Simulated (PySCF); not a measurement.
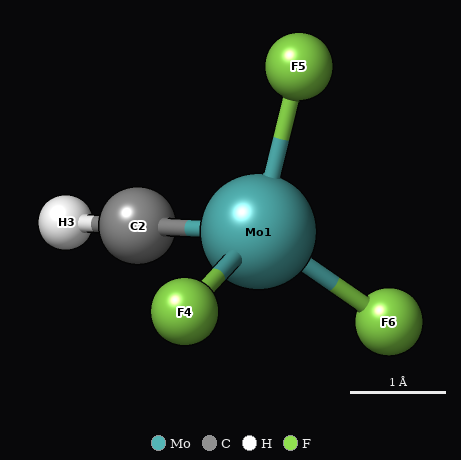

Figure 1. The input geometry (ball-and-stick view, seen at a tilt; atoms are numbered from 1 in the order of the input). Sticks mark near contacts.

# Energy and gradient calculation of CHF3Mo

CHF3Mo (Mo(CH)F3), SMILES [CH]#[Mo]([F])([F])[F], computed with PBE/def2-SVPD, RKS, core potentials def2-svp (PySCF 2.14.0).

The geometry comes from this level: GFN2-xTB. Figures and captions count atoms from 1; the log counts them from 0 in places.

Input file (input.py)
```python
from pyscf import gto, dft

system = gto.Mole()
system.atom = [
    ('Mo', (-0.008400, -0.004980, -0.540580)),
    ('C', (0.016210, 0.014810, 1.274110)),
    ('H', (0.041780, 0.028520, 2.342780)),
    ('F', (1.736740, -0.010030, -1.056940)),
    ('F', (-0.900270, 1.506730, -1.027630)),
    ('F', (-0.886060, -1.535050, -0.991740)),
]
system.charge = 0
system.max_memory = 1860
system.basis = 'def2-svpd'
system.ecp = {'Mo': 'def2-svp'}
system.verbose = 4
system.build()

mf = dft.RKS(system, xc='pbe')
mf.grids.level = 5
mf.conv_tol = 1e-10
mf.kernel()
if not mf.converged:
    mf = mf.newton().run(mf.mo_coeff, mf.mo_occ)

etot = mf.e_tot
print('E = %.10f Eh' % etot)
grad = mf.nuc_grad_method().kernel()
mf.analyze()
```

Command:
```bash
OMP_NUM_THREADS=1 python input.py
```

What the program printed
```
PySCF version 2.14.0

[INPUT] num. atoms = 6
[INPUT] num. electrons = 48
[INPUT] charge = 0
[INPUT] spin (= nelec alpha-beta = 2S) = 0
[INPUT] symmetry False subgroup None
[INPUT] Mole.unit = angstrom
[INPUT] Symbol           X                Y                Z      unit          X                Y                Z       unit  Magmom
[INPUT]  1 Mo    -0.008400000000  -0.004980000000  -0.540580000000 AA   -0.015873699446  -0.009410836100  -1.021548148417 Bohr   0.0
[INPUT]  2 C      0.016210000000   0.014810000000   1.274110000000 AA    0.030632460479   0.027986843905   2.407718952570 Bohr   0.0
[INPUT]  3 H      0.041780000000   0.028520000000   2.342780000000 AA    0.078952757484   0.053894989073   4.427212570109 Bohr   0.0
[INPUT]  4 F      1.736740000000  -0.010030000000  -1.056940000000 AA    3.281962949577  -0.018953953029  -1.997327130098 Bohr   0.0
[INPUT]  5 F     -0.900270000000   1.506730000000  -1.027630000000 AA   -1.701263738162   2.847307043666  -1.941939257387 Bohr   0.0
[INPUT]  6 F     -0.886060000000  -1.535050000000  -0.991740000000 AA   -1.674410729932  -2.900824087514  -1.874116986776 Bohr   0.0

nuclear repulsion = 215.591001189355
number of shells = 51
number of NR pGTOs = 199
number of NR cGTOs = 131
basis = def2-svpd
ecp = {'Mo': 'def2-svp'}

******** <class 'pyscf.dft.rks.RKS'> ********
method = RKS
initial guess = minao
damping factor = 0
level_shift factor = 0
DIIS = <class 'pyscf.scf.diis.CDIIS'>
diis_start_cycle = 1
diis_space = 8
diis_damp = 0
SCF conv_tol = 1e-10
SCF conv_tol_grad = None
SCF max_cycles = 50
direct_scf = True
direct_scf_tol = 1e-13
XC library pyscf.dft.libxc version 7.0.0
    S. Lehtola, C. Steigemann, M. J.T. Oliveira, and M. A.L. Marques.,  SoftwareX 7, 1–5 (2018)
XC functionals = pbe
    J. P. Perdew, K. Burke, and M. Ernzerhof.,  Phys. Rev. Lett. 77, 3865 (1996)
    J. P. Perdew, K. Burke, and M. Ernzerhof.,  Phys. Rev. Lett. 78, 1396 (1997)
    J. P. Perdew, K. Burke, and M. Ernzerhof.,  Phys. Rev. Lett. 77, 3865 (1996)
    J. P. Perdew, K. Burke, and M. Ernzerhof.,  Phys. Rev. Lett. 78, 1396 (1997)
radial grids:
    Treutler-Ahlrichs [JCP 102, 346 (1995); DOI:10.1063/1.469408] (M4) radial grids

becke partition: Becke, JCP 88, 2547 (1988); DOI:10.1063/1.454033
pruning grids: <function nwchem_prune>
grids dens level: 5
symmetrized grids: False
atomic radii adjust function: <function treutler_atomic_radii_adjust>
small_rho_cutoff = 0
Set gradient conv threshold to 1e-05
Initial guess from minao.
tot grids = 246024
init E= -398.479149039592
  HOMO = -0.49405827971614  LUMO = -0.35871179953866  gap/eV = 3.68297
cycle= 1 E= -405.778739144073  delta_E= -7.3  |g|= 1.08  |ddm|= 3.98
  HOMO = -0.180135168030366  LUMO = -0.108068381910702  gap/eV = 1.96104
cycle= 2 E= -403.225534823196  delta_E= 2.55  |g|= 3.76  |ddm|= 3.07
  HOMO = -0.194418804716091  LUMO = -0.0438986665079685  gap/eV = 4.09586
cycle= 3 E= -405.618054974152  delta_E= -2.39  |g|= 1.15  |ddm|= 3.18
  HOMO = -0.215322751302373  LUMO = -0.119198361349277  gap/eV = 2.61568
cycle= 4 E= -405.902283242731  delta_E= -0.284  |g|= 0.601  |ddm|= 1.46
  HOMO = -0.25220924731752  LUMO = -0.13806260593156  gap/eV = 3.10609
cycle= 5 E= -405.989580473081  delta_E= -0.0873  |g|= 0.192  |ddm|= 0.632
  HOMO = -0.2399276431977  LUMO = -0.129399064950723  gap/eV = 3.00764
cycle= 6 E= -405.997352728441  delta_E= -0.00777  |g|= 0.0263  |ddm|= 0.163
  HOMO = -0.239048827871346  LUMO = -0.128614087490651  gap/eV = 3.00508
cycle= 7 E= -405.997382671122  delta_E= -2.99e-05  |g|= 0.0207  |ddm|= 0.0263
  HOMO = -0.239462433052462  LUMO = -0.12878176054824  gap/eV = 3.01177
cycle= 8 E= -405.997454306281  delta_E= -7.16e-05  |g|= 0.0122  |ddm|= 0.0124
  HOMO = -0.239598081054715  LUMO = -0.128780433786606  gap/eV = 3.01550
cycle= 9 E= -405.997482026305  delta_E= -2.77e-05  |g|= 0.00507  |ddm|= 0.00638
  HOMO = -0.239634668846645  LUMO = -0.128706447576709  gap/eV = 3.01851
cycle= 10 E= -405.997488383028  delta_E= -6.36e-06  |g|= 0.00062  |ddm|= 0.00361
  HOMO = -0.239630220754557  LUMO = -0.128689670742174  gap/eV = 3.01885
cycle= 11 E= -405.997488466801  delta_E= -8.38e-08  |g|= 0.000151  |ddm|= 0.000421
  HOMO = -0.239634819640643  LUMO = -0.128690732653226  gap/eV = 3.01894
cycle= 12 E= -405.997488472519  delta_E= -5.72e-09  |g|= 2.5e-05  |ddm|= 0.000131
  HOMO = -0.239634926328203  LUMO = -0.128691173349038  gap/eV = 3.01893
cycle= 13 E= -405.997488472628  delta_E= -1.09e-10  |g|= 7.97e-06  |ddm|= 1.96e-05
  HOMO = -0.239635531748623  LUMO = -0.12869170456489  gap/eV = 3.01894
cycle= 14 E= -405.997488472638  delta_E= -1.05e-11  |g|= 3.89e-06  |ddm|= 1.03e-05
  HOMO = -0.239634640962798  LUMO = -0.128690620104482  gap/eV = 3.01894
```

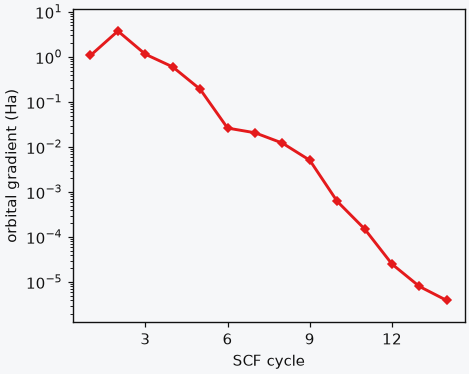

Figure 2. Convergence of the self-consistent field: orbital gradient against the SCF cycle. The residual comes down, with one marked jump up, by a factor of about 3, at step 2.

```
Extra cycle  E= -405.997488472581  delta_E= 5.67e-11  |g|= 1.63e-05  |ddm|= 1.68e-05
converged SCF energy = -405.997488472581
E = -405.9974884726 Eh

******** <class 'pyscf.grad.rks.Gradients'> for <class 'pyscf.dft.rks.RKS'> ********
unit = Eh/Bohr
grid_response = False
--------------- RKS gradients ---------------
         x                y                z
0 Mo     0.0001340611    -0.0009772157    -0.0816254568
1 C     0.0006197567     0.0008008611     0.0857222403
2 H    -0.0003152786    -0.0002361498    -0.0223477325
3 F    -0.0272743242    -0.0000959128     0.0064361157
4 F     0.0133390403    -0.0227666820     0.0061625566
5 F     0.0134697545     0.0233158489     0.0057582046
----------------------------------------------
**** SCF Summaries ****
Total Energy =                        -405.997488472581267
Nuclear Repulsion Energy =             215.591001189354500
One-electron Energy =                -1014.492987489327561
Two-electron Energy =                  392.904497827391765
Two-electron Coulomb Energy =          437.474217238373399
DFT Exchange-Correlation Energy =      -44.569719410981605
HOMO-LUMO gap [eV] =                     3.018940578186563
**** MO energy ****
MO #1   energy= -24.2972016251218  occ= 2
MO #2   energy= -24.2967286777655  occ= 2
MO #3   energy= -24.2965808588864  occ= 2
MO #4   energy= -9.93261408081834  occ= 2
MO #5   energy= -2.54224889954522  occ= 2
MO #6   energy= -1.59417343611693  occ= 2
MO #7   energy= -1.59403213265304  occ= 2
MO #8   energy= -1.56537305360846  occ= 2
MO #9   energy= -1.07057707712391  occ= 2
MO #10  energy= -1.05862639546326  occ= 2
MO #11  energy= -1.0581527454661   occ= 2
MO #12  energy= -0.565382839101879 occ= 2
MO #13  energy= -0.456840804059013 occ= 2
MO #14  energy= -0.456534575314232 occ= 2
MO #15  energy= -0.445520487069429 occ= 2
MO #16  energy= -0.423400340482256 occ= 2
MO #17  energy= -0.423263068075926 occ= 2
MO #18  energy= -0.403971068578776 occ= 2
MO #19  energy= -0.392731627503169 occ= 2
MO #20  energy= -0.392696844595544 occ= 2
MO #21  energy= -0.389002683143941 occ= 2
MO #22  energy= -0.36169169845547  occ= 2
MO #23  energy= -0.239797736057661 occ= 2
MO #24  energy= -0.239634640962798 occ= 2
MO #25  energy= -0.128690620104482 occ= 0
MO #26  energy= -0.128344546185551 occ= 0
MO #27  energy= -0.0784041924232403 occ= 0
MO #28  energy= -0.0667282919047017 occ= 0
MO #29  energy= -0.0661874769128711 occ= 0
MO #30  energy= -0.032990373058599 occ= 0
MO #31  energy= 0.0227257942370071 occ= 0
MO #32  energy= 0.029097805674485  occ= 0
MO #33  energy= 0.029204424686527  occ= 0
MO #34  energy= 0.0837795550623994 occ= 0
MO #35  energy= 0.111122714806561  occ= 0
MO #36  energy= 0.11815899748511   occ= 0
MO #37  energy= 0.118221493541411  occ= 0
MO #38  energy= 0.13376810867086   occ= 0
MO #39  energy= 0.133879297017454  occ= 0
MO #40  energy= 0.157490343997475  occ= 0
MO #41  energy= 0.181961537441543  occ= 0
MO #42  energy= 0.18203395891168   occ= 0
MO #43  energy= 0.197632628727223  occ= 0
MO #44  energy= 0.214454716410117  occ= 0
MO #45  energy= 0.214789600778021  occ= 0
MO #46  energy= 0.218693766188368  occ= 0
MO #47  energy= 0.225586843370871  occ= 0
MO #48  energy= 0.225980060752854  occ= 0
MO #49  energy= 0.229920724497877  occ= 0
MO #50  energy= 0.263390604297657  occ= 0
MO #51  energy= 0.263558353736694  occ= 0
MO #52  energy= 0.275027385963894  occ= 0
MO #53  energy= 0.352456412100389  occ= 0
MO #54  energy= 0.365606708350115  occ= 0
MO #55  energy= 0.379093788997427  occ= 0
MO #56  energy= 0.380514848505723  occ= 0
MO #57  energy= 0.395275535742099  occ= 0
MO #58  energy= 0.434522444647899  occ= 0
MO #59  energy= 0.434950691704763  occ= 0
MO #60  energy= 0.44368047382012   occ= 0
MO #61  energy= 0.444670817089249  occ= 0
MO #62  energy= 0.467096814871833  occ= 0
MO #63  energy= 0.477733870606735  occ= 0
MO #64  energy= 0.478189219044195  occ= 0
MO #65  energy= 0.550963088685105  occ= 0
MO #66  energy= 0.55628966970261   occ= 0
MO #67  energy= 0.565672441567997  occ= 0
MO #68  energy= 0.567052044383934  occ= 0
MO #69  energy= 0.646376465472306  occ= 0
MO #70  energy= 0.646916824661527  occ= 0
MO #71  energy= 0.670360062480322  occ= 0
MO #72  energy= 0.670867405325203  occ= 0
MO #73  energy= 0.716816238489719  occ= 0
MO #74  energy= 0.728619611230489  occ= 0
MO #75  energy= 0.732493787576664  occ= 0
MO #76  energy= 0.733135330348771  occ= 0
MO #77  energy= 0.733810823858177  occ= 0
MO #78  energy= 0.764841511701845  occ= 0
MO #79  energy= 0.766019495784634  occ= 0
MO #80  energy= 0.834083382500279  occ= 0
MO #81  energy= 0.846751353668073  occ= 0
MO #82  energy= 0.849659447981977  occ= 0
MO #83  energy= 0.924118371967498  occ= 0
MO #84  energy= 0.924738877563197  occ= 0
MO #85  energy= 0.963149553083859  occ= 0
MO #86  energy= 1.01576563697072   occ= 0
MO #87  energy= 1.17015125773046   occ= 0
MO #88  energy= 1.18743985950933   occ= 0
MO #89  energy= 1.23322131766191   occ= 0
MO #90  energy= 1.23497235374704   occ= 0
MO #91  energy= 1.29656562142862   occ= 0
MO #92  energy= 1.2971515754675    occ= 0
MO #93  energy= 1.31227993433381   occ= 0
MO #94  energy= 1.4442528704524    occ= 0
MO #95  energy= 1.50342214096701   occ= 0
MO #96  energy= 1.50411226228257   occ= 0
MO #97  energy= 1.57942406685858   occ= 0
MO #98  energy= 1.60144653607665   occ= 0
MO #99  energy= 1.60288340367818   occ= 0
MO #100 energy= 1.60874210876228   occ= 0
MO #101 energy= 1.62767193717814   occ= 0
MO #102 energy= 1.63670224315338   occ= 0
MO #103 energy= 1.63928460265045   occ= 0
MO #104 energy= 1.71476093165454   occ= 0
MO #105 energy= 1.71527856220846   occ= 0
MO #106 energy= 1.72520271644161   occ= 0
MO #107 energy= 1.81209238093667   occ= 0
MO #108 energy= 1.81237856150721   occ= 0
MO #109 energy= 1.96821737107687   occ= 0
MO #110 energy= 2.05626076416951   occ= 0
MO #111 energy= 2.06002493998689   occ= 0
MO #112 energy= 2.22827322047294   occ= 0
MO #113 energy= 2.22977474470007   occ= 0
MO #114 energy= 2.27641145892702   occ= 0
MO #115 energy= 3.04891243594263   occ= 0
MO #116 energy= 3.18853369526578   occ= 0
MO #117 energy= 3.18999004651922   occ= 0
MO #118 energy= 3.19048766184528   occ= 0
MO #119 energy= 3.22064408695395   occ= 0
MO #120 energy= 3.22117872454416   occ= 0
MO #121 energy= 3.23340933682526   occ= 0
MO #122 energy= 3.23414075435834   occ= 0
MO #123 energy= 3.23883226780005   occ= 0
MO #124 energy= 3.27063073047235   occ= 0
MO #125 energy= 3.27066931839868   occ= 0
MO #126 energy= 3.27625289110699   occ= 0
MO #127 energy= 3.30131315150284   occ= 0
MO #128 energy= 3.37411353053954   occ= 0
MO #129 energy= 3.37459250947089   occ= 0
MO #130 energy= 3.54011069630674   occ= 0
MO #131 energy= 39.6036356287205   occ= 0
 ** Mulliken pop on meta-lowdin orthogonal AOs  **
 ** Mulliken pop  **
pop of  0 Mo 4s           1.84027
pop of  0 Mo 5s           0.27120
pop of  0 Mo 6s           0.07843
pop of  0 Mo 7s           0.00231
pop of  0 Mo 8s           0.04586
pop of  0 Mo 4px          1.93214
pop of  0 Mo 4py          1.79056
pop of  0 Mo 4pz          1.79060
pop of  0 Mo 5px          0.04178
pop of  0 Mo 5py          0.04647
pop of  0 Mo 5pz          0.04584
pop of  0 Mo 6px          0.01209
pop of  0 Mo 6py          0.02450
pop of  0 Mo 6pz          0.02293
pop of  0 Mo 7px          0.00679
pop of  0 Mo 7py          0.06353
pop of  0 Mo 7pz          0.06268
pop of  0 Mo 4dxy         0.69574
pop of  0 Mo 4dyz         0.60383
pop of  0 Mo 4dz^2        0.69452
pop of  0 Mo 4dxz         0.38558
pop of  0 Mo 4dx2-y2      0.56433
pop of  0 Mo 5dxy         0.04734
pop of  0 Mo 5dyz         0.02938
pop of  0 Mo 5dz^2        0.04723
pop of  0 Mo 5dxz         0.01505
pop of  0 Mo 5dx2-y2      0.00570
pop of  0 Mo 4f-3         0.00343
pop of  0 Mo 4f-2         0.00257
pop of  0 Mo 4f-1         0.00231
pop of  0 Mo 4f+0         0.00132
pop of  0 Mo 4f+1         0.00226
pop of  0 Mo 4f+2         0.00185
pop of  0 Mo 4f+3         0.00234
pop of  1 C 1s            1.99984
pop of  1 C 2s            1.41760
pop of  1 C 3s            0.01213
pop of  1 C 4s            0.00626
pop of  1 C 2px           1.20749
pop of  1 C 2py           1.20767
pop of  1 C 2pz           1.06901
pop of  1 C 3px           0.03442
pop of  1 C 3py           0.03439
pop of  1 C 3pz           0.01509
pop of  1 C 3dxy          0.00039
pop of  1 C 3dyz          0.01650
pop of  1 C 3dz^2         0.00452
pop of  1 C 3dxz          0.01650
pop of  1 C 3dx2-y2       0.00179
pop of  1 C 4dxy          0.00088
pop of  1 C 4dyz          0.01043
pop of  1 C 4dz^2         0.00845
pop of  1 C 4dxz          0.01064
pop of  1 C 4dx2-y2       0.00287
pop of  2 H 1s            0.82942
pop of  2 H 2s            0.01035
pop of  2 H 2px           0.00192
pop of  2 H 2py           0.00194
pop of  2 H 2pz           0.00306
pop of  2 H 3px           0.00397
pop of  2 H 3py           0.00399
pop of  2 H 3pz           0.00228
pop of  3 F 1s            1.99996
pop of  3 F 2s            1.95340
pop of  3 F 3s            0.01088
pop of  3 F 4s            0.00692
pop of  3 F 2px           1.75266
pop of  3 F 2py           1.84271
pop of  3 F 2pz           1.92097
pop of  3 F 3px           0.00941
pop of  3 F 3py           0.00413
pop of  3 F 3pz           0.02477
pop of  3 F 4px           0.01130
pop of  3 F 4py           0.00048
pop of  3 F 4pz           0.00276
pop of  3 F 3dxy          0.00404
pop of  3 F 3dyz          0.00129
pop of  3 F 3dz^2         0.00193
pop of  3 F 3dxz          0.00434
pop of  3 F 3dx2-y2       0.00248
pop of  3 F 4dxy          0.01173
pop of  3 F 4dyz          0.00738
pop of  3 F 4dz^2         0.00536
pop of  3 F 4dxz          0.00991
pop of  3 F 4dx2-y2       0.00503
pop of  4 F 1s            1.99996
pop of  4 F 2s            1.93222
pop of  4 F 3s            0.01197
pop of  4 F 4s            0.00690
pop of  4 F 2px           1.87491
pop of  4 F 2py           1.78319
pop of  4 F 2pz           1.91732
pop of  4 F 3px           0.01050
pop of  4 F 3py           0.01134
pop of  4 F 3pz           0.02422
pop of  4 F 4px           0.00347
pop of  4 F 4py           0.00894
pop of  4 F 4pz           0.00280
pop of  4 F 3dxy          0.00334
pop of  4 F 3dyz          0.00354
pop of  4 F 3dz^2         0.00179
pop of  4 F 3dxz          0.00225
pop of  4 F 3dx2-y2       0.00472
pop of  4 F 4dxy          0.00753
pop of  4 F 4dyz          0.00919
pop of  4 F 4dz^2         0.00409
pop of  4 F 4dxz          0.00822
pop of  4 F 4dx2-y2       0.01344
pop of  5 F 1s            1.99996
pop of  5 F 2s            1.93227
pop of  5 F 3s            0.01194
pop of  5 F 4s            0.00688
pop of  5 F 2px           1.87511
pop of  5 F 2py           1.77696
pop of  5 F 2pz           1.92156
pop of  5 F 3px           0.01026
pop of  5 F 3py           0.01123
pop of  5 F 3pz           0.02441
pop of  5 F 4px           0.00340
pop of  5 F 4py           0.00911
pop of  5 F 4pz           0.00272
pop of  5 F 3dxy          0.00343
pop of  5 F 3dyz          0.00359
pop of  5 F 3dz^2         0.00177
pop of  5 F 3dxz          0.00219
pop of  5 F 3dx2-y2       0.00463
pop of  5 F 4dxy          0.00776
pop of  5 F 4dyz          0.00921
pop of  5 F 4dz^2         0.00411
pop of  5 F 4dxz          0.00816
pop of  5 F 4dx2-y2       0.01310
 ** Mulliken atomic charges  **
charge of    0Mo =      2.81724
charge of    1C =     -1.07686
charge of    2H =      0.14307
charge of    3F =     -0.59382
charge of    4F =     -0.64587
charge of    5F =     -0.64377
Dipole moment(X, Y, Z, Debye):  0.02396,  0.01359,  0.43851
```

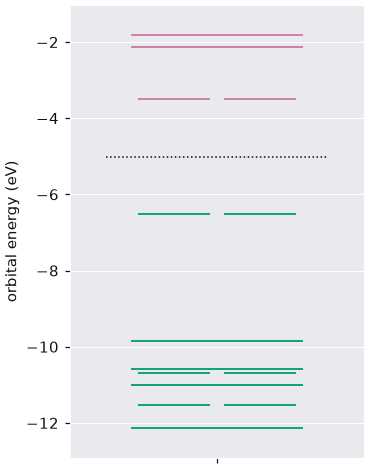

Figure 3. Orbital energies near the frontier; the dotted line parts filled from empty levels, and levels within 0.02 eV of each other stand side by side. Highest filled −6.52 eV, lowest empty −3.50 eV, 3.02 eV apart.

Key numbers

```csv
quantity,value
outcome,converged
total energy,−405.997488 hartree
basis functions,131
largest force,4.408 eV/Å
HOMO,−6.52 eV
LUMO,−3.50 eV
dipole moment,0.44 D
hardware,"1 thread of Intel Xeon @ 2.50GHz (Skylake/Cascade Lake), 189 GiB of memory available, shared host"
wall time,1.9 min
peak memory,1.4 GiB
```
